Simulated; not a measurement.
# Ho: valence-band photoemission

What would valence photoemission of Ho look like, and what sets its shape?

Program: an electronic-structure code. Level of theory: DFT, PBEsol, plane-wave PAW, default files, scalar-relativistic, in the first sound run; inputs show where later runs differ. Results are calculated unless marked as measured.

In doubt: a part-filled 4f shell, where there is one, can sit in one of many states, so energies may not be the lowest and differences between runs may mislead; derivatives with an open 4f shell can jump between states, which bears on forces and vibrations.

## 1. Set-up

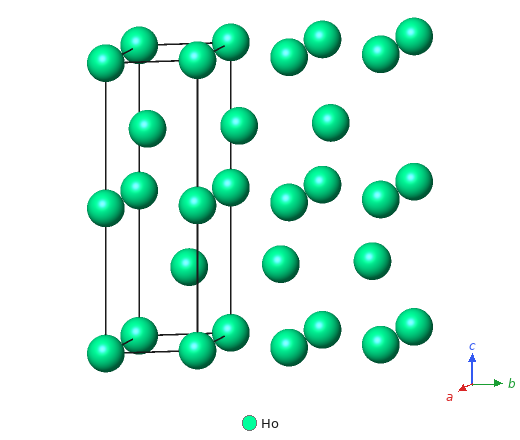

Start, viewed slightly off an axis; holmium green. 1×3×1 cells are drawn. Some periodic images of atoms are drawn too.

## 2. The base run

First the ground state, then the DOS by atom and shell, which the cross sections turn into spectra. The DOS is taken on a denser mesh than the density.

Input file input.yaml:

```yaml
crystal:
  lattice:
    - [3.5524684568, 0.0, 0.0]
    - [-1.7762342284, 3.0765279297, 0.0]
    - [0.0, 0.0, 11.36326606]
  atoms:
    - { symbol: Ho, position: [0.6666666667, 0.3333333333, 0.75], spin: 4.0 }
    - { symbol: Ho, position: [0.0, 0.0, 0.5], spin: 4.0 }
    - { symbol: Ho, position: [0.3333333333, 0.6666666667, 0.25], spin: 4.0 }
    - { symbol: Ho, position: [0.0, 0.0, 0.0], spin: 4.0 }
magnetization:
  spin_polarized: true
kpoints:
  mp_grid: { grid: [12, 12, 4] }
  band_path:
    path:
      - [[0.0, 0.0, 0.0], [0.5, 0.0, 0.0], [0.333333, 0.333333, 0.0], [0.0, 0.0, 0.0], [0.0, 0.0, 0.5], [0.5, 0.0, 0.5], [0.333333, 0.333333, 0.5], [0.0, 0.0, 0.5]]
      - [[0.5, 0.0, 0.5], [0.5, 0.0, 0.0]]
      - [[0.333333, 0.333333, 0.5], [0.333333, 0.333333, 0.0]]
    npoints: 10
scf:
  occupations: { method: fermi_dirac, width: 0.05 }
  n_extra_bands: 12
hamiltonian:
  xc: pbesol
  pseudopotentials: { kind: paw }
output:
  forces: true
  stress: true
  dos:
    projected: true
    de: 0.05
    e_range: [-28, 12]
    nscf_kmesh: { grid: [18, 18, 6] }
  fatbands: true
```

Command:

```console
$ dft run input.yaml --threads 4 --pin off --max-ram 8192MiB --backend cpu --events-out ev --progress --plain --runs-dir out
```

Numbers of over 12 decimals in the logs are rounded to 6 here.

What it wrote:

```text
Warning: the band count 54 (scf.n_extra_bands) hosts the net moment |M| = 16.0000 μB (N_el = 84) but caps the reachable moment at 2·n_bands − N_el = 24.0000 μB, below the 60 bands that the automatic rule leaves for it — a moment growing past the seed, or the majority channel's smearing tail, pins there with fewer empty majority states than that count leaves; raise or omit scf.n_extra_bands unless the cap is intended
Ho: projections on atomic orbitals take those of the free atom [Kr 4d10] 4f11 5s2 5p6 5d0 6s2, of charge +0.00 (hamiltonian.pseudopotentials.projection_atoms); the dataset's partial waves leave at most 4.5e-4 of an orbital's norm unspanned inside its sphere
scf.n_extra_bands = 12 over 42 filled bands (N_el = 84.0): the run solves 54 bands
Engine: dft, aarch64-unknown-linux-gnu
Pseudopotentials: kind: paw
Pseudopotential: Ho, paw, valence charge 21, recommended cutoff 420 eV (normal), Ho.paw
Functional definition: PBEsol
  exchange = pbesol_x
  correlation = pbesol_c
Crystal: 4 atoms, lattice volume = 124.192 Å³
Basis set: ecut = 420 eV, 2407 PW (Γ), exchange–correlation on 48×48×160 points (8 copies of the dense FFT grid, shifted against one another)
Bands: 54, of which v1, the nominal top of the filled ones, is band 42 counted from 1 (41 counted from 0)
Symmetry: 24 space group operations
Space group: P63/mmc (ITA 194), of the structure as read, at distance tolerance 5.0e-5 Å
Magnetic group: BNS 194.263 (UNI 1493), of the structure as read, at distance tolerance 5.0e-5 Å
k-points: 57 of 576
Non-local potential: Ho, projectors of the file, l = 0: 3, l = 1: 2, l = 2: 2, l = 3: 3
PAW form: soft (Blöchl's): semilocal exchange-correlation on the pseudo side does not see the compensation charge
PAW frozen core: Ho, regenerated for the run's functional, and the local potential with it (the file was generated under x = pbe(κ = 0.804, μ = 0.219515), c = pbe(β = 0.066725))
PAW one-centre angular grid: Ho, 590 points (default); XC on 64 Gauss nodes
Initial density: superposition of atomic densities (chi_scale 0.1, normalization cell)
Starting moments: Σ|m| = 16 μB on 4 of 4 sites
Initial wavefunctions: pseudopotential atomic-orbital guess
Functional: x = pbesol(κ = 0.804, μ = 0.123457), c = pbesol(β = 0.046)
iter 1 solved again at ethr=1.07e-3 eV; its pass at ethr=3.10e-3 eV (dr2=8.97e-1 eV) is discarded
SCF iter   1: F=—  HF=-44829.629883 eV  |F-HF|=—  |Δ(HF+E_count)|=         —  Δρ=2.13e-2 (↑1.08e-2 ↓2.13e-2)  dr2=8.97e-1  dr2_m=9.00e-2  M=14.819 μB ∫|m|=14.819 μB  β_m=0.30  ethr=1.07e-3  ⟨swp⟩=1.0  Hψ=28042  notcnv=0
Mixer restart at iter 1: flushing history
preconditioner: auto → Kerker (q_TF=auto, 2.556 Å⁻¹)  [metal: Δε(μ)=0.001 eV  Ē_g=8.632 eV  σ=0.050 eV  W_gap=0.00  n_scr=38 (ndim 8)  ℏωp=29.0 eV  f_vac=0.000  D(μ)=88.80/eV (n_scr^D=3100)]
spin=Collinear: Kerker preconditioning applied to the charge; magnetization (m = ρ↑ − ρ↓) channel mixes plain (no charge-response kernel on spin).
SCF iter   2: F=—  HF=-44829.998065 eV  |F-HF|=—  |Δ(HF+E_count)|=   3.68e-1  Δρ=1.72e-2 (↑6.17e-3 ↓1.72e-2)  dr2=2.52e-1  dr2_m=9.61e-2  M=14.835 μB ∫|m|=14.835 μB  β_m=0.65  ethr=1.07e-3  ⟨swp⟩=2.8  Hψ=10451  notcnv=0
SCF iter   3: F=—  HF=-44831.878557 eV  |F-HF|=—  |Δ(HF+E_count)|=         —  Δρ=1.70e-2 (↑3.87e-3 ↓1.70e-2)  dr2=9.96e-2  dr2_m=8.39e-2  M=14.849 μB ∫|m|=14.852 μB  β_m=1.00  ethr=3.00e-4  ⟨swp⟩=3.3  Hψ=14160  notcnv=0  defer=8  κ⁻¹=1.0e0(r=1)
SCF iter   4: F=—  HF=-44831.075219 eV  |F-HF|=—  |Δ(HF+E_count)|=   8.03e-1  Δρ=6.42e-3 (↑3.74e-3 ↓6.42e-3)  dr2=1.17e-1  dr2_m=2.31e-3  M=14.776 μB ∫|m|=14.781 μB  β_m=0.65  ethr=5.95e-5  ⟨swp⟩=4.3  Hψ=15838  notcnv=0  defer=8
SCF iter   5: F=—  HF=-44830.990953 eV  |F-HF|=—  |Δ(HF+E_count)|=   8.43e-2  Δρ=4.29e-3 (↑1.55e-3 ↓4.29e-3)  dr2=8.32e-3  dr2_m=5.47e-3  M=14.724 μB ∫|m|=14.730 μB  β_m=0.52  ethr=5.95e-5  ⟨swp⟩=3.4  Hψ=16167  notcnv=0  defer=3
SCF iter   6: F=—  HF=-44831.015947 eV  |F-HF|=—  |Δ(HF+E_count)|=   2.50e-2  Δρ=2.45e-3 (↑9.50e-4 ↓2.45e-3)  dr2=2.99e-3  dr2_m=1.89e-3  M=14.718 μB ∫|m|=14.724 μB  β_m=0.49  ethr=9.91e-6  ⟨swp⟩=2.2  Hψ=10329  notcnv=0  defer=3
SCF iter   7: F=—  HF=-44831.029787 eV  |F-HF|=—  |Δ(HF+E_count)|=   1.38e-2  Δρ=8.04e-4 (↑5.65e-4 ↓8.04e-4)  dr2=1.16e-3  dr2_m=3.98e-5  M=14.679 μB ∫|m|=14.686 μB  β_m=0.79  ethr=3.56e-6  ⟨swp⟩=2.0  Hψ=11638  notcnv=0  defer=3
SCF iter   8: F=—  HF=-44831.025937 eV  |F-HF|=—  |Δ(HF+E_count)|=   3.85e-3  Δρ=1.55e-3 (↑7.18e-5 ↓1.55e-3)  dr2=3.88e-4  dr2_m=6.85e-4  M=14.642 μB ∫|m|=14.648 μB  β_m=0.90  ethr=1.38e-6  ⟨swp⟩=2.0  Hψ=10990  notcnv=0  defer=3  recentre
[...]
SCF 1 converged in 25 iterations: F = -44831.030768 eV  dr2 = 4.60e-8
  greatest PAW one-centre occupation: 1.000 electrons in one spin orbital (limit 2), on the Ho atom at site 2 (counted from 0), in its partial waves of l = 0
Symmetry: 12 space group operations
k-points: 69 of 576
Initial density: read from a saved state, or passed on in memory by an earlier SCF of this step, an earlier step, the calling program or the single point that the run made first
Starting moments: Σ|m| = 16 μB on 4 of 4 sites; this step starts from the density that it was given
[...]
preconditioner: auto → Kerker (q_TF=auto, 2.556 Å⁻¹)  [metal: Δε(μ)=0.001 eV  Ē_g=8.992 eV  σ=0.050 eV  W_gap=0.00  n_scr=38 (ndim 8)  ℏωp=29.0 eV  f_vac=0.000  D(μ)=21.15/eV (n_scr^D=362)]
spin=Collinear: Kerker preconditioning applied to the charge; magnetization (m = ρ↑ − ρ↓) channel mixes plain (no charge-response kernel on spin).
[...]
SCF iter  10: F=-44831.233918 eV  HF=-44831.233918 eV  |F-HF|=2.82e-8  |Δ(HF+E_count)|=    0.00e0  Δρ=4.03e-6 (↑1.27e-7 ↓4.03e-6)  dr2=2.47e-8  dr2_m=4.35e-9  M=14.191 μB ∫|m|=14.196 μB  ethr=2.94e-11  ⟨swp⟩=1.0  Hψ=15459  notcnv=0
SCF 2 converged in 10 iterations: F = -44831.233918 eV  dr2 = 2.47e-8
Initial wavefunctions: those read from a saved state, or passed on in memory by an earlier step or the calling program
iter 1 solved again at ethr=2.98e-11 eV; its pass at ethr=3.10e-3 eV (dr2=2.50e-8 eV) is discarded
SCF iter   1: F=—  HF=-44831.233918 eV  |F-HF|=—  |Δ(HF+E_count)|=         —  Δρ=4.04e-6 (↑1.41e-7 ↓4.04e-6)  dr2=2.50e-8  dr2_m=4.34e-9  M=14.191 μB ∫|m|=14.196 μB  β_m=0.30  ethr=2.98e-11  ⟨swp⟩=1.1  Hψ=29936  notcnv=0
preconditioner: auto → Kerker (q_TF=auto, 2.556 Å⁻¹)  [metal: Δε(μ)=0.001 eV  Ē_g=8.983 eV  σ=0.050 eV  W_gap=0.01  n_scr=38 (ndim 8)  ℏωp=29.0 eV  f_vac=0.000  D(μ)=21.61/eV (n_scr^D=362)]
spin=Collinear: Kerker preconditioning applied to the charge; magnetization (m = ρ↑ − ρ↓) channel mixes plain (no charge-response kernel on spin).
SCF iter   2: F=—  HF=-44831.233918 eV  |F-HF|=—  |Δ(HF+E_count)|=   5.68e-8  Δρ=6.14e-5 (↑9.04e-7 ↓6.14e-5)  dr2=5.51e-6  dr2_m=1.04e-6  M=14.191 μB ∫|m|=14.196 μB  β_m=0.16  ethr=2.97e-11  ⟨swp⟩=4.2  Hψ=23629  notcnv=0  recentre
SCF iter   3: F=-44831.233918 eV  HF=-44831.233918 eV  |F-HF|=6.84e-10  |Δ(HF+E_count)|=   5.70e-8  Δρ=7.29e-7 (↑7.85e-8 ↓7.29e-7)  dr2=6.22e-10  dr2_m=1.70e-10  M=14.191 μB ∫|m|=14.196 μB  ethr=2.97e-11  ⟨swp⟩=2.8  Hψ=25335  notcnv=0
SCF 3 converged in 3 iterations: F = -44831.233918 eV  dr2 = 6.22e-10
k-points: 57 of 576 (time reversal used)
iter 1 solved again at ethr=1.19e-10 eV; its pass at ethr=1.19e-6 eV (dr2=3.08e-7 eV) is discarded
SCF iter   1: F=—  HF=-44831.030768 eV  |F-HF|=—  |Δ(HF+E_count)|=         —  Δρ=6.03e-6 (↑5.74e-7 ↓6.03e-6)  dr2=4.60e-8  dr2_m=9.81e-9  M=14.643 μB ∫|m|=14.650 μB  ethr=1.19e-10  ⟨swp⟩=2.7  Hψ=69836  notcnv=0
spin=Collinear: Kerker preconditioning applied to the charge; magnetization (m = ρ↑ − ρ↓) channel mixes plain (no charge-response kernel on spin).
SCF iter   2: F=—  HF=-44831.138659 eV  |F-HF|=—  |Δ(HF+E_count)|=   1.08e-1  Δρ=4.55e-3 (↑1.08e-3 ↓4.55e-3)  dr2=2.47e-2  dr2_m=6.43e-3  M=14.573 μB ∫|m|=14.579 μB  ethr=1.19e-6  ⟨swp⟩=2.1  Hψ=39457  notcnv=0
SCF iter   3: F=—  HF=-44831.143616 eV  |F-HF|=—  |Δ(HF+E_count)|=   4.96e-3  Δρ=1.94e-3 (↑1.83e-4 ↓1.94e-3)  dr2=6.00e-3  dr2_m=9.24e-4  M=14.443 μB ∫|m|=14.449 μB  ethr=1.19e-6  ⟨swp⟩=2.0  Hψ=20695  notcnv=0
SCF iter   4: F=—  HF=-44831.143533 eV  |F-HF|=—  |Δ(HF+E_count)|=   8.29e-5  Δρ=2.29e-4 (↑1.15e-5 ↓2.29e-4)  dr2=6.66e-5  dr2_m=1.42e-5  M=14.449 μB ∫|m|=14.455 μB  ethr=1.19e-6  ⟨swp⟩=1.0  Hψ=12768  notcnv=0
an SCF from an earlier converged SCF that another search, or another magnetic order, replaced, along what its orbitals showed of its open shells (or to have them read), with 12 of the crystal's symmetry operations given up, reached no lower state that the run goes on to. This is no proof of a minimum
NSCF: frozen V_eff on 93 k-points
NSCF: frozen V_eff on 202 k-points
SCF converged after 3 iterations
Stability not told: the SCF's own minimisation came to no verdict on its close; the lowest value that the minimisation read is 2.6e-2 (residual 3.6e-3): no lower mode is shown, and none is ruled out
Magnetization: 14.1906 μB (49.0953 up, 34.9047 down)
Absolute magnetization: 14.1896 μB (∫|ρ↑−ρ↓|, with the PAW one-centre terms)
Spin contamination: 0.2476 ħ² per cell (⟨S²⟩ above its minimum at these occupations)
Per-site moments (μB) at R_I (Å): [(3.526677, 1.445335), (3.533629, 1.445335), (3.526677, 1.445335), (3.533629, 1.445335)]
Free energy (F): -44831.233918 eV
Harris-Foulkes:  -44831.233918 eV  (|F-HF|=6.84e-10)
Internal energy: -44831.040560 eV  (E = F + TS)
E sigma→0 (E₀):  -44831.137239 eV
Entropy (-TS):   -0.193358 eV (-48.340 meV/atom)
Fermi energy:    12.492741 eV
--- Per-component energies (eV) ---
  E_band       = 47.616216
  E_kinetic    = 1472.066891
  E_local      = -15446.334559  (includes V_loc(G=0)·N_el)
  E_nonlocal   = 2551.176829
  E_hartree    = 6613.222486
  E_xc         = -765.775058
  E_vxc        = -881.973419  (∫ρ·V_xc dr)
  E_paw        = -27588.740279  (= ΣΔE_a)
  E_vpaw       = -873.763961  (= ΣTr[D̂ρ^β])
  E_aug_tail   = 0.000122  (compensation charges beyond the density's cutoff)
  E_ewald      = -11670.221354
  E_core_change = 3.564363  (= ΣΔE_core)
  E_smearing   = -0.193358  (= −TS)
  E_closure    = -0.000000  (closes the sum)
  Σ components = -44831.233918   (vs F -44831.233918, Δ=0.00e0)
--- Forces (eV/Å), atoms counted from 1 ---
  atom   1  Ho    -0.00000000    -0.00000000     0.00000000
  atom   2  Ho    -0.00000000     0.00000000    -0.00000000
  atom   3  Ho     0.00000000     0.00000000     0.00000000
  atom   4  Ho     0.00000000     0.00000000     0.00000000
  max |Σ_I F_I| component: 8.67e-19 eV/Å
--- Stress (GPa, compression-positive) ---
       -0.156891       0.000000       0.000000
        0.000000      -0.156891      -0.000000
       -0.000000       0.000000       0.734048
  P = ⅓ Tr σ = 0.1401 GPa (1.401 kbar)
--- Band table (eV; the first three rows and the last of 138) ---
  k-point 0 ↑: bands = [... 38 lower, 10.3451, 10.3527, 10.3527, 10.3736, 10.3757, 10.3823, 10.3823, 10.3979, ... 8 higher]
  k-point 1 ↑: bands = [... 38 lower, 10.3438, 10.3510, 10.3510, 10.3733, 10.3751, 10.3847, 10.3847, 10.3957, ... 8 higher]
  k-point 2 ↑: bands = [... 38 lower, 10.3472, 10.3472, 10.3472, 10.3472, 10.3740, 10.3740, 10.3903, 10.3903, ... 8 higher]
  k-point 68 ↓: bands = [... 38 lower, 12.7060, 12.7060, 13.1322, 13.1322, 13.1638, 13.1754, 13.1863, 13.1863, ... 8 higher]
```

It took 5 min on 4 threads of Arm Neoverse V2, shared host; peak memory 2.6 GiB; 20 min of CPU time.

In the SCF lines HF is the Harris–Foulkes energy and dr2 the Hartree energy of the density residual, in eV; the loop may stop once dr2 is under the threshold and the program's other checks hold. Hψ counts applications of the Hamiltonian.

This step gave:

```
free energy                                    : -44831.2339 eV
energy at zero smearing                        : -44831.1372 eV
smearing term TS                               : 0.1934 eV
Fermi energy                                   : 12.49 eV
magnetization                                  : 14.19 μB
absolute magnetization                         : 14.19 μB
site moments                                   : 3.527, 3.534, 3.527, 3.534 μB
symmetry operations                            : 12
pressure                                       : 0.1401 GPa
zero of energy                                 : Fermi level
share of occupied states in no projected shell : 0.0012 of the occupied states in the window
DOS at the Fermi level                         : 12.62 states/eV/cell
```

The electronic bands at the labelled points (eV, zero at the Fermi level; # counts the bands kept):

| point | up #33 | up #34 | up #35 | up #36 | down #17 | down #18 | down #19 | down #20 |
| --- | --- | --- | --- | --- | --- | --- | --- | --- |
| Γ | 1.22 | 1.27 | 1.30 | 2.10 | -0.14 | -0.14 | -0.12 | -0.12 |
| M | -0.32 | -0.18 | 0.00 | 0.81 | -0.10 | -0.09 | -0.08 | -0.07 |
| K | -0.31 | -0.23 | -0.12 | -0.12 | -0.07 | -0.04 | -0.04 | 0.08 |
| Γ | 1.22 | 1.27 | 1.30 | 2.10 | -0.14 | -0.14 | -0.12 | -0.12 |
| A | 1.00 | 1.00 | 2.08 | 2.08 | -0.13 | -0.13 | -0.13 | -0.13 |
| L | -0.41 | -0.41 | 0.63 | 0.63 | -0.10 | -0.10 | -0.07 | -0.07 |
| H | -0.27 | -0.27 | -0.15 | -0.15 | 0.01 | 0.01 | 0.05 | 0.10 |
| A | 1.00 | 1.00 | 2.08 | 2.08 | -0.13 | -0.13 | -0.13 | -0.13 |
| jump to L | -0.41 | -0.41 | 0.63 | 0.63 | -0.10 | -0.10 | -0.07 | -0.07 |
| M | -0.32 | -0.18 | 0.00 | 0.81 | -0.10 | -0.09 | -0.08 | -0.07 |
| jump to H | -0.27 | -0.27 | -0.15 | -0.15 | 0.01 | 0.01 | 0.05 | 0.10 |
| K | -0.31 | -0.23 | -0.12 | -0.12 | -0.07 | -0.04 | -0.04 | 0.08 |

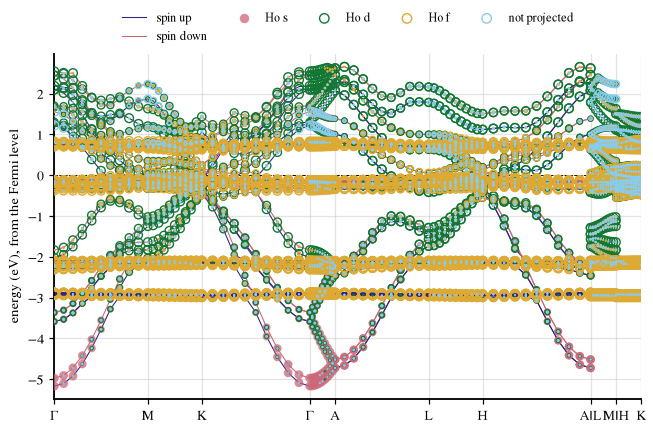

Electronic bands along the path; the two colours are the two spins; dots are coloured as in the legend, and their area grows with the weight.

The DOS has structure finer than the step of the table below, so its rows give means over 2 eV, whole bins alone (the curve runs from -24.8 to 0.375 eV). Peaks (eV: height): total -22.8: 31.8, -2.9: 114, -2.1: 116, -0.1: 80.9; Ho 4f -2.9: 113, -2.1: 113, -0.1: 76.6; Ho 5d -0.6: 3.16, -0.3: 6.47, 0.3: 5.00; Ho 6s -22.1: 0.173, -2.9: 0.626, -2.1: 0.709, -0.2: 0.260; Ho 6p* -2.9: 0.228, -2.1: 0.202, -0.2: 0.226.

* holds the states left over by the projection beside any projected weight of its own. The DOS by E, zero at the Fermi level; means over each step; values in states/eV/cell:

| E (eV) | total | Ho 4f | Ho 5d | Ho 6s | Ho 6p* | Ho 5p |
| --- | --- | --- | --- | --- | --- | --- |
| -22 | 9.71 | 0.00230 | 0.131 | 0.0319 | 0 | 9.55 |
| -20 | 0 | 0 | 0 | 0 | 0 | 0 |
| -18 | 0 | 0 | 0 | 0 | 0 | 0 |
| -16 | 0 | 0 | 0 | 0 | 0 | 0 |
| -14 | 0 | 0 | 0 | 0 | 0 | 0 |
| -12 | 0 | 0 | 0 | 0 | 0 | 0 |
| -10 | 0 | 0 | 0 | 0 | 0 | 0 |
| -8 | 0 | 0 | 0 | 0 | 0 | 0 |
| -6 | 0.00425 | 0 | 2.2e-5 | 0.00420 | 2.6e-5 | 0 |
| -4 | 1.42 | 0.874 | 0.117 | 0.410 | 0.0169 | 0 |
| -2 | 15.5 | 13.1 | 1.69 | 0.593 | 0.0884 | 0 |

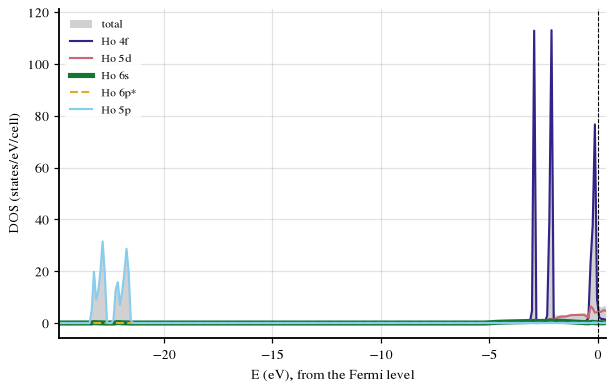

DOS against E.

Simulated valence spectra by photon energy, shown to 13 eV, since a deeper line would dwarf them at some energies; the 100 % can be that line's tail at the edge; this run's widths, added to any smearing of the DOS itself: Gaussian 0.35 eV, Lorentzian 0.2 eV plus 0.05 an eV of depth. Table of intensity by binding energy, zero at the Fermi level; values in % of the maximum within 13 eV:

| binding energy (eV) | 21.2 eV | 100 eV | 1486.7 eV | 5414.7 eV | 8047.8 eV |
| --- | --- | --- | --- | --- | --- |
| 0 | 65.6 | 73.5 | 73.4 | 72.9 | 72.5 |
| 2 | 55.0 | 79.8 | 79.4 | 78.3 | 78.4 |
| 4 | 3.81 | 3.86 | 3.94 | 4.97 | 6.42 |
| 6 | 0.500 | 0.619 | 0.650 | 1.05 | 1.54 |
| 8 | 0.218 | 0.261 | 0.302 | 0.796 | 1.39 |
| 10 | 0.124 | 0.151 | 0.207 | 0.868 | 1.65 |
| 12 | - | 0.107 | 0.185 | 1.12 | 2.24 |

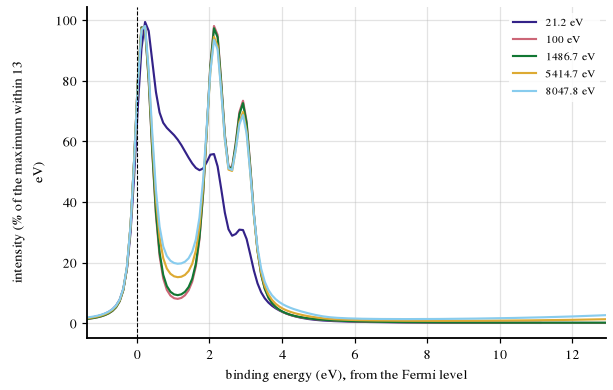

Intensity, plotted against binding energy.

Maxima picked by a test of local sharpness, so broad peaks and shoulders can be missing; peaks within 0.45 eV of a curve's cut are left out. Valence peaks, by row:

| photon energy (eV) | binding energy (eV) | height (% of the maximum within 13 eV) | main shell | its share (%) |
| --- | --- | --- | --- | --- |
| 21.2 | 2.85 | 31.13 | Ho 4f | 63.05 |
| 21.2 | 2.1 | 56.24 | Ho 5d | 52.69 |
| 21.2 | 0.25 | 100 | Ho 5d | 74.03 |
| 100 | 2.9 | 73.73 | Ho 4f | 99.88 |
| 100 | 2.15 | 99.39 | Ho 4f | 99.82 |
| 100 | 0.15 | 100 | Ho 4f | 99.64 |
| 1487 | 2.9 | 72.95 | Ho 4f | 99.43 |
| 1487 | 2.15 | 98.6 | Ho 4f | 99.09 |
| 1487 | 0.15 | 100 | Ho 4f | 98.14 |
| 5415 | 22.65 | 158.4 | Ho 5p | 99.77 |
| 5415 | 22.15 | 158.3 | Ho 5p | 99.75 |
| 5415 | 2.9 | 70.06 | Ho 4f | 96.05 |
| 5415 | 2.15 | 95.62 | Ho 4f | 94.81 |
| 5415 | 0.2 | 100 | Ho 4f | 90.8 |
| 8048 | 22.65 | 328.6 | Ho 5p | 99.82 |
| 8048 | 22.15 | 328.3 | Ho 5p | 99.81 |
| 8048 | 2.9 | 69.01 | Ho 4f | 92.32 |
| 8048 | 2.15 | 94.49 | Ho 4f | 90.83 |
| 8048 | 0.2 | 100 | Ho 4f | 85.97 |

Window up to 0.4 eV. Shell moments, by row:

| element | shell | occupied states an atom | centre of occupied part (eV) | rms width of occupied part (eV) | centre up to the window's top (eV) | rms width up to the window's top (eV) |
| --- | --- | --- | --- | --- | --- | --- |
| Ho | 6s | 0.578 | -3.433 | 4.194 | -3.363 | 4.184 |
| Ho | 5p | 5.879 | -22.42 | 0.5758 | -22.42 | 0.5758 |
| Ho | 6p* | 0.08161 | -1.582 | 1.099 | -1.272 | 1.212 |
| Ho | 5d | 1.932 | -2.16 | 4.687 | -1.685 | 4.3 |
| Ho | 4f | 10.74 | -1.681 | 1.166 | -1.649 | 1.181 |

The spectra weight each projected shell by its atomic cross section (Dirac–Hartree–Slater) and angular factor, for unpolarised light with the analyser at 54.7° from the beam. Broadening, on top of any smearing of the DOS itself: a Gaussian of 0.35 eV and a Lorentzian of 0.2 eV plus 0.05 times the binding energy (full widths), Fermi edge at 77 K. Curves are cut 10 eV under the photon energy, above any shell that the free atom's threshold puts out of reach, or at the lower edge of the window: 11.2 eV at 21.2 eV, 24.9 eV at 100 eV, 24.9 eV at 1486.7 eV, 24.9 eV at 5414.7 eV and 24.9 eV at 8047.8 eV. A star in tables and legends marks shells that hold the states left over by the projection (0.1 % of the filled ones), a stand-in for orbitals that the files don't project on. Dipole terms alone, which is rough above 3 keV; no background, satellites or final-state effects.

Share of each shell in the spectrum's area (%), by photon energy:

| shell | 21.2 eV | 100 eV | 1486.7 eV | 5414.7 eV | 8047.8 eV |
| --- | --- | --- | --- | --- | --- |
| Ho 5p | 0.0 | 4.9 | 20.2 | 72.1 | 83.8 |
| Ho 5d | 74.8 | 0.4 | 1.8 | 2.8 | 2.3 |
| Ho 4f | 25.0 | 94.7 | 77.8 | 24.4 | 13.0 |

At the Fermi level the DOS is 12.62 states/eV a cell, and on the broadened curves Ho 4f holds 63 % of the total there.

[end of part 1 of 4]

[Logs are printed without paths, hosts, clocks, repeated set-up lines and the standing remarks that a program may print on its own settings, such as how far it seeks lower states.]

[Hosts, paths, dates, database ids (printed as entryN), source tags and the programs' standing remarks are cut or masked in the printed files.]

[Maps of the electrostatic potential energy from the program leave out the sawtooth potential of an applied field or a dipole correction, so their vacuum need not be flat; work functions include it.]

[Peak lists hold at most the 14 tallest peaks of each spectrum; further lines can be left out.]
